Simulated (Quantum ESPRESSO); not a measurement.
# Nd L₃ ELNES/XANES of NdO (Fm-3m) from DFT, part 2 of 4

Aim: the near-edge shape at the Nd L₃ edge of NdO (Fm-3m), and what the core hole does to it.

Quantum ESPRESSO 7.5; X-ray absorption near-edge structure, plane-wave PAW LDA, one-electron final states by a Lanczos continued fraction.

So far. Step 2 (The field without a hole): The mesh shows no gap, so the system is treated as a metal and the core electron is put at the Fermi level (neutral cell). Step 3 (Spectrum without a core hole, Nd atom 1): Main maxima below 30 eV (height): 4.6 eV (1.76), 16.7 eV (0.73) and 21.0 eV (0.72). At an L edge the dipole rule selects empty d (and weakly s) states on the absorber, and the strong line at the onset measures the empty part of its d band.

## Step 6: Supercell with XCH, Nd atom 1

Level of this step: plane-wave PAW DFT, LDA, scalar-relativistic, self-consistent field (Quantum ESPRESSO).

The holes are 6.2 Å apart. The excited electron is kept in the cell, where it fills the lowest empty states and screens the hole.

Input file scf.in:

```
&control
   calculation='scf', prefix='x', pseudo_dir='../pp', outdir='tmp', tprnfor=.true.
/
&system
   ibrav=0, nat=12, ntyp=3, nbnd=64
   ecutwfc=47, ecutrho=360
   occupations='smearing', smearing='mv', degauss=0.015
/
&electrons
   conv_thr=1.2e-07, electron_maxstep=120
   mixing_beta=0.5
/
ATOMIC_SPECIES
Nd0 1.0 Nd.lda-spdn-kjpaw-2pch.UPF
Nd 1.0 Nd.lda-spdn-kjpaw.UPF
O 1.0 O.lda-n-kjpaw.UPF
CELL_PARAMETERS angstrom
  2.52581700 5.05163400 2.52581700
  5.05163400 -2.52581700 -2.52581700
  -2.52581700 5.05163400 -2.52581700
ATOMIC_POSITIONS crystal
Nd0  0.00000000 0.00000000 0.00000000
Nd   0.50000000 0.33333333 0.16666667
Nd   0.00000000 0.66666667 0.33333333
Nd   0.00000000 0.33333333 0.66666667
Nd   0.50000000 0.66666667 0.83333333
Nd   0.50000000 0.00000000 0.50000000
O    0.75000000 0.00000000 0.75000000
O    0.25000000 0.33333333 0.91666667
O    0.75000000 0.66666667 0.08333333
O    0.75000000 0.33333333 0.41666667
O    0.25000000 0.66666667 0.58333333
O    0.25000000 0.00000000 0.25000000
K_POINTS automatic
5 5 5 0 0 0
```

Run with:

```console
> OMP_NUM_THREADS=1 mpirun --oversubscribe --bind-to none -np 4 pw.x -nk 4 -in scf.in > scf.out
```

Output:

```text
     [... banner and references ...]
[banner, memory and clock lines left out]
using ibrav=0 with symmetry is DISCOURAGED, use correct ibrav instead

     G-vector sticks info

     bravais-lattice index     =            0
     lattice parameter (alat)  =      11.6917  a.u.
     unit-cell volume          =    1304.9188 (a.u.)^3
     number of atoms/cell      =           12
     number of atomic types    =            3
     number of electrons       =       103.00
     number of Kohn-Sham states=           64
     kinetic-energy cutoff     =      47.0000  Ry
     charge density cutoff     =     360.0000  Ry
     scf convergence threshold =      1.2E-07
     mixing beta               =       0.5000
     number of iterations used =            8  plain     mixing
     Exchange-correlation= SLA  PZ   NOGX NOGC
                           (   1   1   0   0   0   0   0)

     celldm(1)=  11.691665  celldm(2)=   0.000000  celldm(3)=   0.000000
     celldm(4)=   0.000000  celldm(5)=   0.000000  celldm(6)=   0.000000

     crystal axes: (cart. coord. in units of alat)
               a(1) = (   0.408248   0.816497   0.408248 )
               a(2) = (   0.816497  -0.408248  -0.408248 )
               a(3) = (  -0.408248   0.816497  -0.408248 )

     reciprocal axes: (cart. coord. in units 2 pi/alat)
               b(1) = (  0.612372  0.612372  0.612372 )
               b(2) = (  0.816497 -0.000000 -0.816497 )
               b(3) = ( -0.204124  0.612372 -1.020621 )

     PseudoPot. #1 for Nd:     Pseudo is Projector augmented-wave + core cor, Zval = 12.0

     PseudoPot. #2 for Nd:     Pseudo is Projector augmented-wave + core cor, Zval = 11.0

[...]
iteration # 14     ecut=    47.00 Ry     beta= 0.50
     Davidson diagonalization with overlap
     ethr =  4.55E-10,  avg # of iterations =  2.7

     End of self-consistent calculation

          k = 0.0000 0.0000 0.0000 (  7149 PWs)   bands (ev):

   -27.6868 -23.7301 -23.5452 -23.5321 -23.5225 -23.4963  -8.2617  -8.1657
    -8.1510  -6.6038  -6.4435  -6.4175  -5.9164  -5.8839  -5.2518  -5.0275
    -4.8712  -4.7856  -4.6129  -4.6087  -4.5458  -4.5377  -4.3244  -4.3084
[...]
14.5281  14.6090  14.8662  14.8723  15.0526  15.2145  15.4877  15.5628
    15.6268  15.7607  16.1064  16.5803  16.7821  17.1511  17.1610  18.0070

     [... bands of 38 further k-points ...]

     the Fermi energy is    14.8245 ev

!    total energy              =   -3157.61106391 Ry
     total all-electron energy =   -115839.345672 Ry
     estimated scf accuracy    <       0.00000003 Ry
     smearing contrib. (-TS)   =      -0.00046827 Ry
     internal energy E=F+TS    =   -3157.61059564 Ry

     The total energy is F=E-TS. E is the sum of the following terms:
     one-electron contribution =     -23.05856345 Ry
     hartree contribution      =      85.11169181 Ry
     xc contribution           =    -453.26888815 Ry
     ewald contribution        =    -555.03331898 Ry
     one-center paw contrib.   =   -2211.36151687 Ry

     convergence has been achieved in  14 iterations

     Forces acting on atoms (cartesian axes, Ry/au):

     atom    1 type  1   force =     0.00000000    0.00000000    0.00000000
     atom    2 type  2   force =    -0.00674440    0.00000000    0.00674440
     atom    3 type  2   force =     0.00007749   -0.00000000   -0.00007749
[...]
atom   11 type  3   force =     0.00059184    0.00012027    0.00474209
     atom   12 type  3   force =    -0.00062908    0.00426226   -0.00062908

     Total force =     0.017644     Total SCF correction =     0.000089

     XML data file, charge density, pseudopotentials, collected wavefunctions
```

The job ended after 2.7 min (4 MPI ranks of Arm Neoverse V2, shared host; peak memory 0.35 GiB; 11 min of CPU time).

Energy with the hole: -1576074.589 eV, cores included.

## Step 7: Spectrum with XCH, Nd atom 1

The Lanczos recursion gives the spectrum without computing empty bands; each polarisation needs a run of its own on the full k mesh. xe0 is set between filled and empty states, and states below it are cut, here at the Fermi level, which holds the excited electron. The file of filecore holds the core orbital, taken from the hole-free data set.

Input file xspectra.in:

```
&input_xspectra
   calculation='xanes_dipole', edge='L3'
   prefix='x', outdir='tmp', xiabs=1, xe0=14.8245
   xonly_plot=.false., x_save_file='xanes.sav'
   xniter=3000, xcheck_conv=20, xerror=0.005
   xcoordcrys=.false., xepsilon(1)=1, xepsilon(2)=0, xepsilon(3)=0
/
&plot
   xnepoint=501, xemin=-10, xemax=70, terminator=.true., cut_occ_states=.true.
   xgamma=0.4
/
&pseudos
   filecore='../Nd.wfc'
/
&cut_occ
   cut_desmooth=0.1, cut_stepl=0.05, cut_stepu=0.05, cut_ierror=1e-5
/
4 5 5 0 0 0
```

xspectra_1.in, as its differences from xspectra.in of step 7:

```diff
@@ -5,3 +5,3 @@
    xniter=3000, xcheck_conv=20, xerror=0.005
-   xcoordcrys=.false., xepsilon(1)=1, xepsilon(2)=0, xepsilon(3)=0
+   xcoordcrys=.false., xepsilon(1)=0, xepsilon(2)=1, xepsilon(3)=0
 /
```

Run with:

```console
> OMP_NUM_THREADS=1 mpirun --oversubscribe --bind-to none -np 4 xspectra.x -nk 4 -in xspectra.in > xspectra.out
```

Output:

```text
     [... banner and references ...]
Reading input_file

     calculation: xanes_dipole

     xepsilon  [cartesian coordinates]:   1.000000   0.000000   0.000000

     xonly_plot: FALSE
        => complete calculation: Lanczos + spectrum plot

     filecore (core-wavefunction file): ../Nd.wfc

     main plot parameters:
        cut_occ_states: TRUE
        gamma_mode:  constant
        -> using xgamma [eV]:  0.40
        xemin [eV]: -10.00
        xemax [eV]:  70.00
        xnepoint:  501
        xe0 [eV]:  14.824500 (energy zero read in input file)

     WARNING: variable ef_r is obsolete

                      Reading SCF save directory: x.save

     tmp/x.save/

     Exchange-correlation= PZ
                           (   1   1   0   0   0   0   0)

     G-vector sticks info

                           Getting the Fermi energy

     From SCF save directory:
        ehomo [eV]:   15.1784 (highest occupied level)
        elumo [eV]:   15.1915 (lowest occupied level)
        ef    [eV]:   15.1784

     -> ef (in eV) will be written in x_save_file

                           Energy zero of the spectrum

     -> ef will NOT be used as energy zero of the spectrum
       (because xe0 read in input file)

     G-vector sticks info

     bravais-lattice index     =            0
     lattice parameter (alat)  =      11.6917  a.u.
     unit-cell volume          =    1304.9188 (a.u.)^3
     number of atoms/cell      =           12
     number of atomic types    =            3
     number of electrons       =       103.00
     number of Kohn-Sham states=           64
     kinetic-energy cutoff     =      47.0000  Ry
     charge density cutoff     =     360.0000  Ry
     Exchange-correlation= PZ
                           (   1   1   0   0   0   0   0)

     celldm(1)=  11.691665  celldm(2)=   0.000000  celldm(3)=   0.000000
     celldm(4)=   0.000000  celldm(5)=   0.000000  celldm(6)=   0.000000

     crystal axes: (cart. coord. in units of alat)
               a(1) = (   0.408248   0.816497   0.408248 )
               a(2) = (   0.816497  -0.408248  -0.408248 )
               a(3) = (  -0.408248   0.816497  -0.408248 )

     reciprocal axes: (cart. coord. in units 2 pi/alat)
               b(1) = (  0.612372  0.612372  0.612372 )
               b(2) = (  0.816497 -0.000000 -0.816497 )
               b(3) = ( -0.204124  0.612372 -1.020621 )

     PseudoPot. #1 for Nd:     Pseudo is Projector augmented-wave + core cor, Zval = 12.0

     PseudoPot. #2 for Nd:     Pseudo is Projector augmented-wave + core cor, Zval = 11.0

     ../pp/O.lda-n-kjpaw.UPF
     Pseudo is Projector augmented-wave + core cor, Zval =  6.0
     Shape of augmentation charge: PSQ
     Using radial grid of 1095 points,  4 beta functions with:
                l(1) =   0
                l(2) =   0
                l(3) =   1
                l(4) =   1
     Q(r) pseudized with 0 coefficients

     atomic species   valence    mass     pseudopotential
     Nd0              12.00     1.00000     Nd( 1.00)
     Nd               11.00     1.00000     Nd( 1.00)
     O                 6.00     1.00000     O ( 1.00)

      4 Sym. Ops., with inversion, found

   Cartesian axes

     site n.     atom                  positions (alat units)
         1        Nd0    tau(   1) = (   0.0000000   0.0000000   0.0000000  )
         2        Nd     tau(   2) = (   0.4082483   0.4082483   0.0000000  )
         3        Nd     tau(   3) = (   0.4082483  -0.0000000  -0.4082483  )
         4        Nd     tau(   4) = (  -0.0000000   0.4082483  -0.4082483  )
         5        Nd     tau(   5) = (   0.4082483   0.8164966  -0.4082483  )
         6        Nd     tau(   6) = (   0.0000000   0.8164966   0.0000000  )
         7        O      tau(   7) = (  -0.0000000   1.2247449  -0.0000000  )
         8        O      tau(   8) = (  -0.0000000   0.8164966  -0.4082483  )
         9        O      tau(   9) = (   0.8164966   0.4082483   0.0000000  )
        10        O      tau(  10) = (   0.4082483   0.8164966   0.0000000  )
        11        O      tau(  11) = (   0.4082483   0.4082483  -0.4082483  )
        12        O      tau(  12) = (   0.0000000   0.4082483   0.0000000  )

     number of k points=   100  Marzari-Vanderbilt smearing, width (Ry)=  0.0150

     Number of k-points >= 100: set verbosity='high' to print them.

     Dense  grid:   150605 G-vectors     FFT dimensions: (  72,  72,  72)

     Smooth grid:    56765 G-vectors     FFT dimensions: (  54,  54,  54)

     The potential is recalculated from file :
     tmp/x.save/charge-density

     Starting wfcs are  102 atomic wfcs
     Checking if some PAW data can be deallocated...

               Reading core wavefunction file for the absorbing atom

     ../Nd.wfc successfully read

                              Attributing the PAW radii
                     for the absorbing atom [units: Bohr radius]

        PAW proj 1: r_paw(l= 0)= 2.55  (1.5*r_cut)
        PAW proj 2: r_paw(l= 0)= 2.55  (1.5*r_cut)
        PAW proj 3: r_paw(l= 1)= 2.85  (1.5*r_cut)
        PAW proj 4: r_paw(l= 1)= 2.85  (1.5*r_cut)
        PAW proj 5: r_paw(l= 2)= 2.70  (1.5*r_cut)
        PAW proj 6: r_paw(l= 2)= 2.70  (1.5*r_cut)

        NB: The calculation will not necessary use all these r_paw values.
            - For a edge in the electric-dipole approximation,
              only the r_paw(l=1) values are used.
            - For a K edge in the electric-quadrupole approximation,
              only the r_paw(l=2) values are used.

            - For a L2 or L3 edge in the electric-quadrupole approximation,

              all projectors (s, p and d) are used.

                          Starting XANES calculation
                     in the electric dipole approximation
     Method of calculation based on the Lanczos recursion algorithm
        - STEP 1: Construction of a kpoint-dependent Lanczos basis,
          in which the Hamiltonian is tridiagonal (each 'iter'
          corresponds to the calculation of one more Lanczos vector)
        - STEP 2: Calculation of the cross-section as a continued fraction
          averaged over the k-points.

     ... Begin STEP 1 ...

        Radial transition matrix element(s) used in the calculation of the
        initial vector of the Lanczos basis (|tilde{phi}_abs> normalized)
l =  2    Radial matrix element proj. ( 1)=    0.00881510
l =  2    Radial matrix element proj. ( 2)=    0.01250230
l =  0    Radial matrix element proj. ( 1)=    0.00255922
l =  0    Radial matrix element proj. ( 2)=    0.00286470
NB: the    25 k-point are not all listed below because npool=  4

               Lanczos Number                 1  of            4

        |-------------------------------------------------------------
        ! k-point #     1:  ( 0.0000,  0.0000,  0.0000),  0.0200,   1
        |-------------------------------------------------------------
        |   Norm of the initial Lanczos vector: 0.68444620E-02
        |   Estimated error at iter     20:   1.00640378
        |   Estimated error at iter     40:   0.33707006
        |   Estimated error at iter     60:   0.26345592
        |   Estimated error at iter     80:   0.15901250
        |   Estimated error at iter    100:   0.24880980
[...]
!   => CONVERGED at iter    580 with error=  0.00209917
        |-------------------------------------------------------------
        ! k-point #     2:  (-0.0408,  0.1225, -0.2041),  0.0200,   1
        |-------------------------------------------------------------
        |   Norm of the initial Lanczos vector: 0.68444410E-02
[...]
|   Estimated error at iter    560:   0.00632217
        |   Estimated error at iter    580:   0.00821199
        |   Estimated error at iter    600:   0.00727916
        !   => CONVERGED at iter    620 with error=  0.00454209
        |-------------------------------------------------------------
     [... 97 further k-points ...]
        ! k-point #    25:  ( 0.4899,  0.4899, -1.4697),  0.0200,   1
        |-------------------------------------------------------------
        |   Norm of the initial Lanczos vector: 0.68444176E-02

     Results of STEP 1 successfully written in x_save_file
     x_save_file name:
     ->  xanes.sav
     x_save_file version:  2

     ... End STEP 1 ...

     ... Begin STEP 2 ...

     The spectrum is calculated using the following parameters:
        xe0 [eV]:   14.8245
        the occupied states are elimintate from the spectrum
        xemin [eV]: -10.00
        xemax [eV]:  70.00
        xnepoint:  501
        constant broadening parameter [eV]:    0.400
        Core level energy [eV]:  -6208.
         (from electron binding energy of neutral atoms in X-ray data booklet)

     Cross-section successfully written in xanes.dat

     ... End STEP 2 ...

                                END JOB XSpectra
```

The job ended after 13 min (4 MPI ranks; peak memory 0.2 GiB; 52 min of CPU time).

The Nd L₃ spectrum, Nd atom 1, excited-electron core hole (neutral cell) (energy from the energy zero of the input (xe0, at the border of filled and empty states); intensity scaled to a mean of 1 over the first 20 eV; folded afterwards to Lorentzian half width 1.82 eV; the points at xe0, where the cut of filled states can leave a spike, are interpolated):

```
E (eV)  intensity
  -2.0       0.43
  -0.5       0.81
   1.0       1.44
   2.5       2.00
   4.0       1.83
   5.5       1.36
   7.0       0.96
   8.5       0.75
  10.0       0.69
  11.5       0.70
  13.0       0.67
  14.5       0.64
  16.0       0.69
  17.5       0.68
  19.0       0.67
  20.5       0.68
  22.0       0.68
  23.5       0.66
  25.0       0.66
  26.5       0.70
  28.0       0.82
  29.5       0.93
  31.0       0.94
```

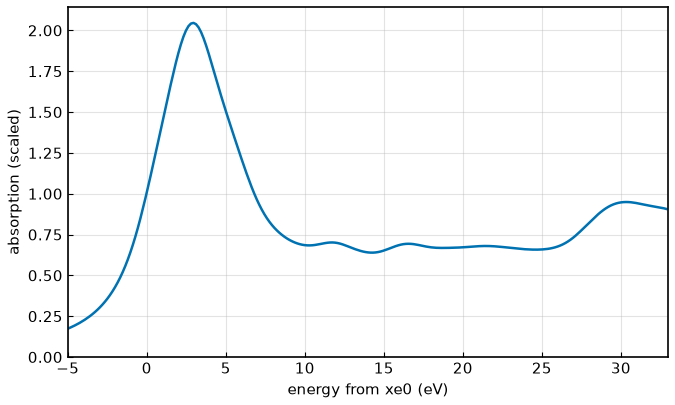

The Nd L₃ edge, Nd atom 1, excited-electron core hole (neutral cell): main maxima at 3.0 eV.

Main maxima below 30 eV (height): 3.0 eV (2.05). 

## Step 8: Spectrum with XCH, other settings, Nd atom 1

Another set-up is tried: limit of Lanczos steps from 3000 to low.

Changes to xspectra.in since step 7:

```diff
@@ -4,3 +4,3 @@
    xonly_plot=.false., x_save_file='xanes.sav'
-   xniter=3000, xcheck_conv=20, xerror=0.005
+   xniter=60, xcheck_conv=20, xerror=0.005
    xcoordcrys=.false., xepsilon(1)=1, xepsilon(2)=0, xepsilon(3)=0
@@ -17,2 +17,2 @@
 /
-4 5 5 0 0 0
+3 4 4 0 0 0
```

Output:

```text
     [... banner and references ...]
Reading input_file

     calculation: xanes_dipole

     xepsilon  [cartesian coordinates]:   1.000000   0.000000   0.000000

     xonly_plot: FALSE
        => complete calculation: Lanczos + spectrum plot

     filecore (core-wavefunction file): ../Nd.wfc

     main plot parameters:
        cut_occ_states: TRUE
        gamma_mode:  constant
        -> using xgamma [eV]:  0.40
        xemin [eV]: -10.00
        xemax [eV]:  70.00
        xnepoint:  501
        xe0 [eV]:  14.824500 (energy zero read in input file)

[...]
Results of STEP 1 successfully written in x_save_file
     x_save_file name:
     ->  xanes.sav
     x_save_file version:  2

     ... End STEP 1 ...

     ... Begin STEP 2 ...

     The spectrum is calculated using the following parameters:
        xe0 [eV]:   14.8245
        the occupied states are elimintate from the spectrum
        xemin [eV]: -10.00
        xemax [eV]:  70.00
        xnepoint:  501
        constant broadening parameter [eV]:    0.400
        Core level energy [eV]:  -6208.
         (from electron binding energy of neutral atoms in X-ray data booklet)

     Cross-section successfully written in xanes.dat

     ... End STEP 2 ...

                                END JOB XSpectra
```

Elapsed: 54 s, on 4 MPI ranks; peak memory 0.2 GiB.

The run stopped without converging, so none of its numbers is a property of the system.

The fault put into the input: too few Lanczos steps.

The first core-hole run, which has the sound setting, is the one that is kept.

## Step 9: The atom with a core hole

The transition-state run needs a data set with half a core electron removed.

Input file Nd.lda-spdn-kjpaw-2phch.ld1.in:

```
&input
   title='Nd', zed=60., rel=1, iswitch=3, dft='PZ',
   config='1s2 2s2 2p5.5 3s2 3p6 3d10 4s2 4p6 4d10 5s2 5p6 4f3.0 5d1.5 6s1.5 6p0.5'
/
&inputp
   file_pseudopw='Nd.lda-spdn-kjpaw-2phch.UPF', author='',
   lpaw=.true.,
   pseudotype=3,
   lloc=-1,
   rcloc=2.0,
   which_augfun='PSQ',
   rmatch_augfun_nc=.true.,
   nlcc=.true.,
   new_core_ps=.true.,
   rcore=1.1,
   tm=.true.,
   zval=11.5,
   lgipaw_reconstruction=.true., use_paw_as_gipaw=.true.
/
6
5S  1  0  2.00  0.00  1.40  1.70  0.0
6S  2  0  1.50  0.00  1.40  1.70  0.0
5P  2  1  6.00  0.00  1.40  1.90  0.0
6P  3  1  0.50  0.00  1.40  1.90  0.0
5D  3  2  1.50  0.00  1.40  1.80  0.0
5D  3  2  0.00  2.00  1.40  1.80  0.0
```

Run with:

```console
> ld1.x < Nd.lda-spdn-kjpaw-2phch.ld1.in > Nd.lda-spdn-kjpaw-2phch.ld1.out
```

Output:

```text
     [... banner and references ...]
PAW data will be used for GIPAW calculation
     --------------------------- All-electron run ----------------------------

     Nd
     scalar relativistic calculation

     atomic number is 60.00
     dft =PZ   lsd =0 sic =0 latt =0  beta=0.20 tr2=1.0E-14
     Exchange-correlation= PZ
                           (   1   1   0   0   0   0   0)
     mesh =1257 r(mesh) = 100.04854 a.u. xmin = -7.00 dx = 0.01250
     1 Ry =  13.60569312 eV, c = 137.03599908

     n l     nl                  e(Ry)          e(Ha)          e(eV)
[...]
3 2     5D   1( 1.50)       -0.30204       -0.30202       -0.00002

     eps = 9.5E-17  iter =  6

     Etot =  -19002.046792 Ry,   -9501.023396 Ha, -258536.017355 eV
     Etotps =  -483.959484 Ry,    -241.979742 Ha,   -6584.604223 eV

     Ekin =     133.613247 Ry,      66.806624 Ha,    1817.900837 eV
     Encl =    -252.258355 Ry,    -126.129177 Ha,   -3432.149765 eV
     Ehrt =      57.618535 Ry,      28.809268 Ha,     783.940106 eV
     Ecxc =    -422.932911 Ry,    -211.466456 Ha,   -5754.295401 eV
     (Ecc =     -54.456464 Ry,     -27.228232 Ha,    -740.917936 eV)

     ---------------------- End of pseudopotential test ----------------------
```

Elapsed: 0.86 s, on 1 MPI rank; peak memory 0.13 GiB.

(Continued in part 3 of 4.)

[Banner, clock and machine lines of the logs are left out without a mark of their own.]

[Logs are printed without paths, hosts, clocks, repeated set-up lines and the standing remarks that a program may print on its own settings, such as how far it seeks lower states.]

[Hosts, paths, dates, database ids (printed as entryN), source tags and the programs' standing remarks are cut or masked in the printed files.]

[Lists of maxima count a maximum above −3 eV only where it reaches 4 % of the highest in the window and stands out from its surroundings by 2 % of it (1.5 % where it reaches 55 %); shoulders and weaker maxima are passed over, and of the rest the first, up to two pre-edge ones and the few strongest are named.]
